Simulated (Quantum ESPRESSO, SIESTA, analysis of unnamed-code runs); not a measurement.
# Where Al_i (4-fold void) puts its levels in AlN (F-43m) (SIESTA), part 2 of 3

Question: at which Fermi levels does Al_i (4-fold void) in AlN (F-43m) change its charge? Model: a cell of 54 host atoms with 1 Al put in.

SIESTA 5.4.2; SIESTA numerical-orbital DFT, PBEsol, DZP basis, PseudoDojo 0.4.1 potentials converted to PSML; charged supercells in a uniform background, point-charge correction with alignment at far sites.

So far. Step 2 (Band edges): The gap at this level is 3.14 eV.

The structure was built from a prototype and need not be the compound's stable phase.

## Step 3: Relaxing each charge state

Level of this step: SIESTA numerical-orbital DFT, PBEsol, DZP basis, PseudoDojo 0.4.1 potentials converted to PSML; relaxation of all atoms of a defect supercell at fixed charge in a uniform background (SIESTA).

Each state starts from the atoms near the defect displaced at random, so that no symmetry of the ideal site is imposed. An odd electron count needs spin polarisation, and the total moment is held fixed to keep the state apart from its neighbours in spin. Charge +2 is shown in full.

File defect.fdf:

```
SystemName                      Al28N27
SystemLabel                     defect
NumberOfSpecies                 2
NumberOfAtoms                   55
%block ChemicalSpeciesLabel
  1   13 Al
  2    7 N
%endblock ChemicalSpeciesLabel
LatticeConstant                 1.0 Ang
%block LatticeVectors
     0.000051000     6.588099000     6.588099000
     6.588099000     0.000051000     6.588099000
     6.588099000     6.588099000     0.000051000
%endblock LatticeVectors
AtomicCoordinatesFormat         Fractional
%block AtomicCoordinatesAndAtomicSpecies
     0.003011452    -0.005563613    -0.001399574  1
     0.083876945     0.081648068     0.078717094  2
    -0.005704161    -0.000759501     0.337905970  1
     0.088011569     0.078965786     0.413631196  2
     0.005216607    -0.002156509     0.661892101  1
     0.083333352     0.083333352     0.750000019  2
    -0.003300186     0.329217156     0.004771981  1
     0.080397942     0.412108434     0.087333538  2
     0.001616360     0.331143288     0.338621638  1
     0.083333352     0.416666686     0.416666686  2
     0.000000076     0.333333409     0.666666743  1
     0.083333352     0.416666686     0.750000019  2
     0.000000076     0.666666743     0.000000076  1
     0.081412003     0.756299709     0.082666924  2
     0.000544268     0.668914537     0.336854376  1
     0.078476754     0.755605500     0.415217037  2
     0.006541524     0.664698812     0.663890795  1
     0.086283080     0.744715549     0.754188019  2
     0.338623306    -0.005427988     0.000337578  1
     0.411349409     0.082347193     0.088545155  2
     0.338075515     0.002644043     0.330290291  1
     0.413449513     0.083778397     0.422700845  2
     0.333333409     0.000000076     0.666666743  1
     0.420022335     0.081778612     0.744500604  2
     0.339584929     0.332015187    -0.000948001  1
     0.416666686     0.416666686     0.083333352  2
     0.333333409     0.333333409     0.333333409  1
     0.413459570     0.413473179     0.422750785  2
     0.333333409     0.333333409     0.666666743  1
     0.416666686     0.416666686     0.750000019  2
     0.330892982     0.669675935    -0.004890134  1
     0.412819052     0.755919934     0.080623344  2
     0.335667186     0.661581752     0.331354050  1
     0.418866029     0.754932459     0.414326068  2
     0.339546476     0.662606464     0.665277935  1
     0.416666686     0.750000019     0.750000019  2
     0.665197157     0.006080501    -0.004285162  1
     0.750000019     0.083333352     0.083333352  2
     0.666666743     0.000000076     0.333333409  1
     0.752437945     0.079105629     0.421572907  2
     0.666666743     0.000000076     0.666666743  1
     0.750000019     0.083333352     0.750000019  2
     0.666666743     0.333333409     0.000000076  1
     0.750000019     0.416666686     0.083333352  2
     0.666666743     0.333333409     0.333333409  1
     0.750000019     0.416666686     0.416666686  2
     0.666666743     0.333333409     0.666666743  1
     0.750000019     0.416666686     0.750000019  2
     0.666564567     0.664403036     0.006166318  1
     0.747413590     0.752089105     0.078764236  2
     0.668330831     0.662114564     0.330908501  1
     0.750000019     0.750000019     0.416666686  2
     0.666666743     0.666666743     0.666666743  1
     0.750000019     0.750000019     0.750000019  2
     0.244433111     0.916288859     0.250875517  1
%endblock AtomicCoordinatesAndAtomicSpecies
%block kgrid.MonkhorstPack
    2   0   0  0.50
    0   2   0  0.50
    0   0   2  0.50
%endblock kgrid.MonkhorstPack
XC.Functional                   GGA
XC.Authors                      PBEsol
PAO.BasisSize                   DZP
PAO.EnergyShift                 0.005 Ry
Mesh.Cutoff                     300 Ry
NetCharge                       2.0
Spin                            polarized
%block DM.InitSpin
     3   0.200
    19   0.200
    21   0.200
    33   0.200
    55   0.200
%endblock DM.InitSpin
Spin.Fix                        true
Spin.Total                      1.0
OccupationFunction              FD
ElectronicTemperature           0.01 eV
MaxSCFIterations                150
SCF.MustConverge                true
SCF.Mixer.Method                Pulay
SCF.Mixer.Weight                0.1
SCF.Mixer.History               10
SCF.DM.Tolerance                3.0e-4
SCF.H.Tolerance                 3.0e-3 eV
WriteForces                     true
Charge.Mulliken                 end
SaveRho                         true
SaveElectrostaticPotential      true
Charge.Hirshfeld                end
Charge.Voronoi                  end
MD.TypeOfRun                    Broyden
MD.Steps                        90
MD.MaxForceTol                  0.04 eV/Ang
MD.MaxDispl                     0.15 Ang
WriteCoorStep                   true
AtomCoorFormatOut               Fractional
```

Launch:

```console
> OMP_NUM_THREADS=1 siesta defect.fdf > defect.out
```

What it wrote:

```text
Version         : 5.4.2

                           ***********************
                           *  WELCOME TO SIESTA  *
                           ***********************

[...]
reinit: Reading from file defect.fdf

reinit: -----------------------------------------------------------------------
reinit: System Name: Al28N27
reinit: -----------------------------------------------------------------------
reinit: System Label: defect
reinit: -----------------------------------------------------------------------

[...]
initatom: Reading input for the pseudopotentials and atomic orbitals ----------
Species number:   1 Atomic number:   13 Label: Al
Species number:   2 Atomic number:    7 Label: N

[... pseudopotential checks and orbital generation ...]

prinput: Basis input

PAO.BasisType split

%block ChemicalSpeciesLabel
    1   13 Al                      # Species index, atomic number, species label
    2    7 N                       # Species index, atomic number, species label
%endblock ChemicalSpeciesLabel

%block PAO.Basis                 # Define Basis set
# WARNING: This information might be incomplete!
Al                    2                    # Species label, number of l-shells
 n=3   0   2                         # n, l, Nzeta
   6.641      4.635
   1.000      1.000
 n=3   1   2 P   1                   # n, l, Nzeta, Polarization, NzetaPol
   8.738      6.223
   1.000      1.000
N                     2                    # Species label, number of l-shells
 n=2   0   2                         # n, l, Nzeta
   4.265      2.697
   1.000      1.000
 n=2   1   2 P   1                   # n, l, Nzeta, Polarization, NzetaPol
   5.254      3.313
   1.000      1.000
%endblock PAO.Basis

prinput: ----------------------------------------------------------------------

coor:   Atomic-coordinates input format  =     Fractional

[...]
siesta: System type = bulk

initatomlists: Number of atoms, orbitals, and projectors:     55   715   720

[... echo of the settings ...]

siesta: k-grid: Number of k-points = 4
siesta: k-points from Monkhorst-Pack grid
siesta: k-cutoff (effective) =     9.317 Ang
siesta: k-point supercell and displacements
siesta: k-grid:     2     0     0      0.500
siesta: k-grid:     0     2     0      0.500
siesta: k-grid:     0     0     2      0.500

diag: Algorithm                                     = D&C
diag: Absolute tolerance                            =  0.100E-15
diag: Orthogonalization factor                      =  0.100E-05

superc: Internal auxiliary supercell:     5 x     5 x     5  =     125
superc: Number of atoms, orbitals, and projectors:   6875  89375  90000

                     ====================================
                        Begin Broyden opt. move =      0
                     ====================================

[...]
superc: Internal auxiliary supercell:     5 x     5 x     5  =     125
superc: Number of atoms, orbitals, and projectors:   6875  89375  90000

outcell: Unit cell vectors (Ang):
        0.000051    6.588099    6.588099
        6.588099    0.000051    6.588099
        6.588099    6.588099    0.000051

outcell: Cell vector modules (Ang)   :    9.316979    9.316979    9.316979
outcell: Cell angles (23,13,12) (deg):     59.9995     59.9995     59.9995
outcell: Cell volume (Ang**3)        :    571.8805
[...]
Initializing Density Matrix...

[...]
DM filled with atomic data (user-defined):
Note: For starting DM, Qtot, Tr[D*S] =        217.00000000        219.00000000

InitMesh: MESH = 80 x 80 x 80 = 512000
InitMesh: Mesh cutoff (required, used) =   300.000   305.647 Ry

[...]
iscf     Eharris(eV)        E_KS(eV)     FreeEng(eV)     dDmax     Ef_up Ef_dn(eV) dHmax(eV)
   scf:    1    -9039.275811    -9324.399754    -9324.399754  0.825645 -5.221667 -6.903660 10.496290
[...]
scf:    2    -8525.461690    -9129.544965    -9129.548611  0.361775 -4.274113 -4.446312 23.839396
[...]
scf:    3    -9456.706753    -9399.488401    -9399.488401  0.284290 -4.991093 -6.058312  2.153321
[...]
scf:    4    -9402.250711    -9401.648972    -9401.648972  0.020005 -4.866520 -5.926316  0.577473
[...]
scf:    5    -9401.733686    -9401.705282    -9401.705282  0.016603 -4.968334 -5.883992  0.147595
[...]
scf:    6    -9401.712001    -9401.709282    -9401.709282  0.003556 -4.969759 -5.884806  0.130611
[...]
scf:    7    -9401.728819    -9401.719872    -9401.719872  0.009454 -4.989516 -5.903363  0.032476
[...]
scf:    8    -9401.723123    -9401.721646    -9401.721646  0.005185 -4.990776 -5.903527  0.011515
[...]
scf:    9    -9401.721784    -9401.721734    -9401.721734  0.000944 -4.991647 -5.903943  0.020050
[...]
scf:   10    -9401.721803    -9401.721779    -9401.721779  0.000608 -4.989189 -5.901354  0.004110
[...]
spin moment: {S} , |S| = {        0.0        0.0    1.00000 }     1.00000

SCF Convergence by DM+H criterion
max |DM_out - DM_in|         :     0.0000979865
max |H_out - H_in|      (eV) :     0.0010001213
SCF cycle converged after 12 iterations

Using DM_out to compute the final energy and forces

siesta: E_KS(eV) =            -9401.7218

siesta: E_KS - E_eggbox =     -9401.7218

siesta: Atomic forces (eV/Ang):
[... rows ...]
   Tot    0.006926   -0.007565    0.009848
[...]
====================================
                        Begin Broyden opt. move =      9
                     ====================================

[...]
Re-using DM from previous geometries...
Number of DMs in history: 1
 DM extrapolation coefficients:
1   1.00000
New DM after history re-use:

[...]
iscf     Eharris(eV)        E_KS(eV)     FreeEng(eV)     dDmax     Ef_up Ef_dn(eV) dHmax(eV)
   scf:    1    -9409.763948    -9409.764353    -9409.766764  0.029365 -4.507299 -5.337095  0.014743
[...]
scf:    2    -9409.764023    -9409.764278    -9409.766669  0.000409 -4.507131 -5.336799  0.037196
[...]
scf:    3    -9409.764406    -9409.764388    -9409.766792  0.000291 -4.507241 -5.337005  0.001573
     spin moment: {S} , |S| = {        0.0        0.0    1.00000 }     1.00000

SCF Convergence by DM+H criterion
[...]
SCF cycle converged after 3 iterations

[...]
siesta: E_KS(eV) =            -9409.7644

siesta: Atomic forces (eV/Ang):
     1    0.001747    0.008894    0.007046
     2    0.000383   -0.007229    0.012871
     3    0.003762    0.015225    0.010479
     4    0.017008   -0.000011   -0.000279
     5    0.022025   -0.007727    0.000021
     6    0.004531    0.002371    0.009784
     7    0.000070   -0.010479    0.010168
     8   -0.001231   -0.008596    0.014459
     9   -0.003639   -0.013016    0.002433
    10   -0.013933    0.006439   -0.002193
[...]
51    0.008319    0.005549   -0.007560
    52    0.007731    0.002722    0.000386
    53   -0.003641   -0.000716   -0.006308
    54    0.005779   -0.020564   -0.003658
    55   -0.029454    0.003241    0.013340
   Tot    0.001434   -0.005540    0.002139
   Max    0.032550
   Res    0.009189    sqrt( Sum f_i^2 / 3N )
   Max    0.032550    constrained

Stress tensor Voigt[x,y,z,yz,xz,xy] (kbar):      -57.64      -57.68      -57.83        0.66        1.03        1.09
[...]
outcoor: Relaxed atomic coordinates (fractional):
    0.00015570   -0.00301711    0.00053417   1       1  Al
    0.09291961    0.07308981    0.09314588   2       2  N
   -0.04255151    0.01383101    0.34720044   1       3  Al
    0.09368036    0.07290174    0.40686024   2       4  N
    0.00133620   -0.00360158    0.66818020   1       5  Al
    0.08390488    0.08283385    0.74987578   2       6  N
    0.00028737    0.33422168    0.00134896   1       7  Al
    0.08334451    0.41625731    0.08373914   2       8  N
    0.00057457    0.33437806    0.33121865   1       9  Al
    0.08335988    0.41643356    0.41721490   2      10  N
   -0.00148591    0.33322192    0.66763951   1      11  Al
    0.08355650    0.41549252    0.75069764   2      12  N
    0.00067169    0.66590801   -0.00011479   1      13  Al
    0.08333827    0.74958125    0.08323845   2      14  N
    0.00038315    0.66715569    0.33068289   1      15  Al
    0.09310507    0.75926934    0.40721615   2      16  N
    0.00141691    0.66616058    0.66846791   1      17  Al
    0.08433211    0.74893249    0.75020844   2      18  N
    0.34794366    0.01302198   -0.04107119   1      19  Al
    0.40755021    0.07356173    0.09239951   2      20  N
[...]
0.74997365    0.41609536    0.41700147   2      46  N
    0.66812477    0.33318959    0.66717838   1      47  Al
    0.75017911    0.41632935    0.75027584   2      48  N
    0.66874561    0.66650779    0.00021832   1      49  Al
    0.75094127    0.74935684    0.08273123   2      50  N
    0.66924839    0.66671115    0.33019427   1      51  Al
    0.74981960    0.75004225    0.41690766   2      52  N
    0.66762920    0.66461266    0.66725358   1      53  Al
    0.75073876    0.74942406    0.74962216   2      54  N
    0.24846120    0.91663722    0.25089105   1      55  Al

[...]
siesta: Final energy (eV):
siesta:  Band Struct. =   -2954.692444
siesta:       Kinetic =    5941.704121
siesta:       Hartree =    2061.513986
[...]
siesta:         Exch. =   -2793.721019
siesta:         Corr. =    -301.138020
[...]
siesta:   Exch.-corr. =   -3094.859039
siesta:  Ion-electron =   -9645.552328
siesta:       Ion-ion =   -4672.571128
[...]
siesta:         Total =   -9409.764388
siesta:      Fermi_up =      -4.507241
siesta:      Fermi_dn =      -5.337005

siesta: Stress tensor (static) (eV/Ang**3):
siesta:    -0.035973    0.000680    0.000642
siesta:     0.000679   -0.036004    0.000410
siesta:     0.000643    0.000409   -0.036094

siesta: Cell volume =        571.880519 Ang**3

siesta: Pressure (static):
siesta:                Solid            Molecule  Units
siesta:           0.00039235          0.00039691  Ry/Bohr**3
siesta:           0.03602366          0.03644276  eV/Ang**3
siesta:          57.71626196         58.38774592  kBar

[...]
mulliken: Qtot =      109.000

[...]
mulliken: Qtot =      108.000

Mulliken Atomic Populations:
Atom #   charge [q] valence [e]      Sz [e]  Species
     1     0.269354    2.730646    0.037497  Al
     2    -0.243043    5.243043   -0.006161  N
     3     0.335803    2.664197    0.064558  Al
     4    -0.245339    5.245339   -0.005129  N
     5     0.265851    2.734149    0.038224  Al
     6    -0.179700    5.179700   -0.005198  N
     7     0.267497    2.732503    0.040897  Al
     8    -0.157221    5.157221   -0.005469  N
     9     0.267697    2.732303    0.039294  Al
    10    -0.180215    5.180215   -0.004599  N
    11     0.205854    2.794146    0.032028  Al
    12    -0.180161    5.180161   -0.005220  N
    13     0.251004    2.748996    0.026988  Al
    14    -0.156853    5.156853   -0.005729  N
    15     0.268793    2.731207    0.037794  Al
    16    -0.243031    5.243031   -0.006374  N
    17     0.267497    2.732503    0.040770  Al
    18    -0.157199    5.157199   -0.005578  N
    19     0.326983    2.673017    0.061337  Al
    20    -0.243448    5.243448   -0.006546  N
[...]
46    -0.179966    5.179966   -0.006361  N
    47     0.203664    2.796336    0.032696  Al
    48    -0.152792    5.152792   -0.006605  N
    49     0.269196    2.730804    0.041560  Al
    50    -0.158295    5.158295   -0.004629  N
    51     0.267011    2.732989    0.040599  Al
    52    -0.179884    5.179884   -0.005750  N
    53     0.203723    2.796277    0.033214  Al
    54    -0.180029    5.180029   -0.006353  N
    55     0.202116    2.797884    0.041367  Al
 Total     2.000000                1.000000

[...]
Job completed
```

The steps and moves of this run count from the displaced start.

Relaxation path:

```csv
step,energy less that of the first step (eV),largest force (eV/Å)
0,0.0000,13.5673
1,-5.9748,7.7214
2,-7.2166,3.7487
3,-7.8740,1.0702
4,-7.9894,0.4194
5,-8.0261,0.1626
6,-8.0329,0.0914
7,-8.0380,0.0648
8,-8.0405,0.0492
9,-8.0426,0.0352
```

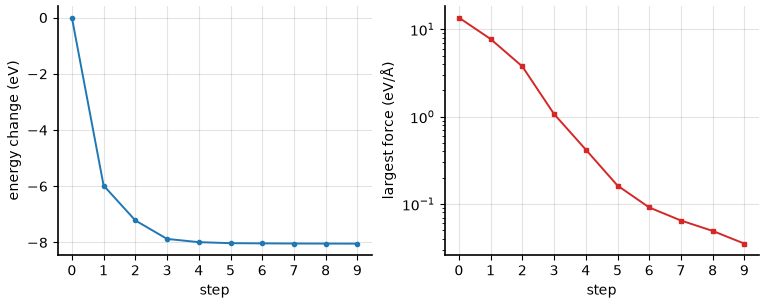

Energy and largest force along the relaxation.

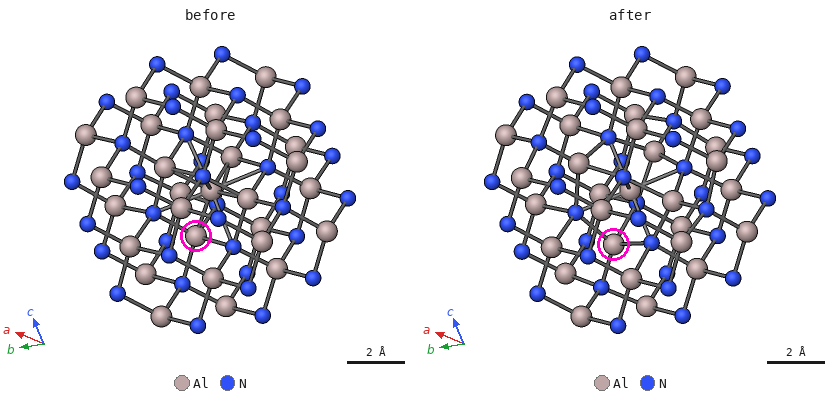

Before and after: the atoms that start within 5 Å of the centre. Al19, which moves most, is ringed if it is among them.

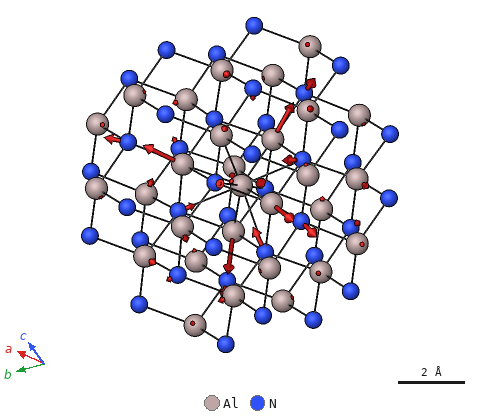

Displacements in the relaxation near the centre, exaggerated; the longest in the cell stands for 0.32 Å.

The atoms that moved most (Å):

```
atom      dx      dy      dz  length
Al19  -0.151  -0.211   0.183   0.318
 Al3   0.157  -0.181  -0.147   0.281
Al33  -0.139   0.184  -0.160   0.281
Al21   0.166   0.175   0.142   0.280
 N40   0.089  -0.141  -0.087   0.188
  N2   0.039   0.155   0.003   0.159
 N28  -0.108   0.073  -0.052   0.140
 N22   0.046   0.069   0.106   0.135
```

Neighbours of Al55 at the end:

| atom | distance (Å) |
| --- | --- |
| N4 | 2.057 |
| N16 | 2.060 |
| N2 | 2.064 |
| N34 | 2.077 |
| N32 | 2.079 |
| N20 | 2.082 |
| Al3 | 2.214 |
| Al21 | 2.219 |
| Al33 | 2.219 |
| Al19 | 2.221 |

Energies on the run's own zero. States near gap, by row:

```
spin  k  band  energy (eV)  filled by count
  up  0   105       -8.739                1
  up  0   106       -8.737                1
  up  0   107       -8.487                1
  up  0   108       -8.485                1
  up  0   109       -4.522                1
  up  0   110       -4.492                0
  up  0   111       -4.387                0
  up  0   112       -4.303                0
  up  0   113       -3.808                0
  up  1   105       -8.841                1
  up  1   106       -8.736                1
  up  1   107       -8.645                1
  up  1   108        -8.53                1
  up  1   109       -5.182                1
  up  1   110       -4.264                0
  up  1   111       -4.202                0
  up  1   112       -3.615                0
  up  1   113       -3.571                0
down  0   104       -8.818                1
down  0   105       -8.736                1
down  0   106       -8.734                1
down  0   107       -8.484                1
down  0   108       -8.482                1
down  0   109       -4.369                0
down  0   110       -4.357                0
down  0   111       -4.284                0
down  0   112       -4.199                0
down  1   104        -8.85                1
down  1   105       -8.838                1
down  1   106       -8.733                1
down  1   107       -8.641                1
down  1   108       -8.528                1
down  1   109       -5.043                0
down  1   110       -4.132                0
down  1   111       -4.071                0
down  1   112       -3.484                0
```

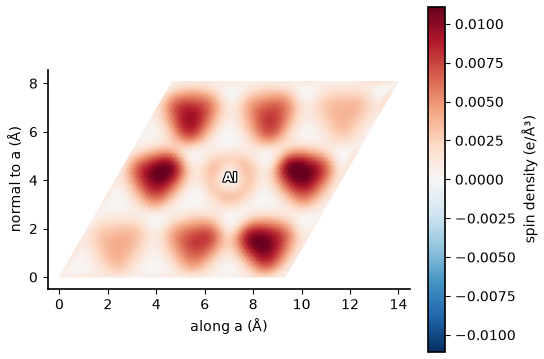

Spin density in the ac plane at fractional y = 0.917, through the centre, with atoms of Al within 0.45 Å of it.

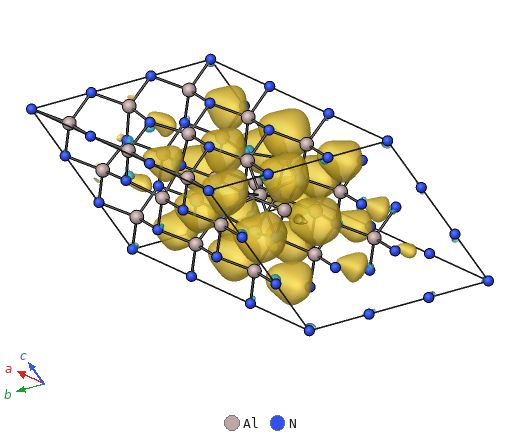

Surfaces of spin density = ±0.0034 e/Å³, which hold about 50 % of the integral of its size. The two colours are the two signs. Bonds to atoms that aren't drawn are left out.

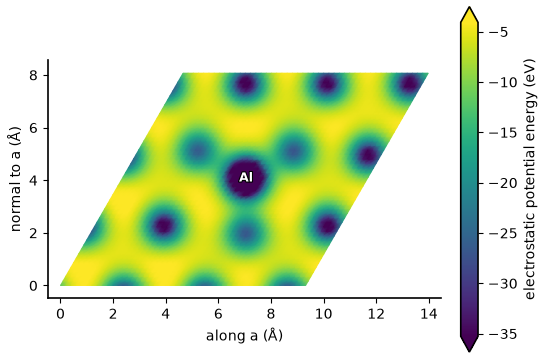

Electrostatic potential energy in the ac plane at fractional y = 0.917, through the centre, with atoms of Al within 0.45 Å of it. With pseudopotentials it is smooth inside the atoms' cores, unlike the true potential.

The states that were run, at 2×2×2 shifted by half a step, on 1 MPI rank of Intel Xeon Platinum 8259CL at 2.50GHz (Skylake/Cascade Lake), shared host:

| charge | moment (μB) | outcome | structures computed | largest displacement of a host atom from its site (Å) | lowest empty less highest filled level (eV) |
| --- | --- | --- | --- | --- | --- |
| +3 | 0 | converged | 9 | 0.32 | 3.38 |
| +1 | 0 | converged | 11 | 0.34 | 0.04 |
| +2 | 1 | converged | 10 | 0.33 | -0.52 |
| 0 | 1 | converged | 10 | 0.35 | -0.12 |

At charge +2 and 0 filled and empty levels, counted over both spins and all k-points, touch or overlap: the last carrier shares a level or a band, or the held moment keeps an electron of one spin above an empty level of the other.

Against the host's sites the lattice moves most at charge 0 (0.35 Å); the smallest move among the states is 0.32 Å.

[end of part 2 of 3]

[Logs are printed without paths, hosts, clocks, repeated set-up lines and the standing remarks that a program may print on its own settings, such as how far it seeks lower states.]

[Hosts, paths, dates, database ids (printed as entryN), source tags and the programs' standing remarks are cut or masked in the printed files.]

[For some hosts the program warned that the k-mesh of the response run may be too coarse for force constants and the static dielectric constant; such warnings are not shown here.]

[Charge tables in the logs are Mulliken or Hirshfeld populations, whose sizes and signs can differ; where basis functions stand at a vacancy, SIESTA counts their charge against the missing atom's valence.]

[In relaxation paths of CP2K, step 0 can be the structure after the first move, since the trajectory file begins there, and the last row can be the final structure solved once more.]

[This study's Quantum ESPRESSO runs used version 7.5.]
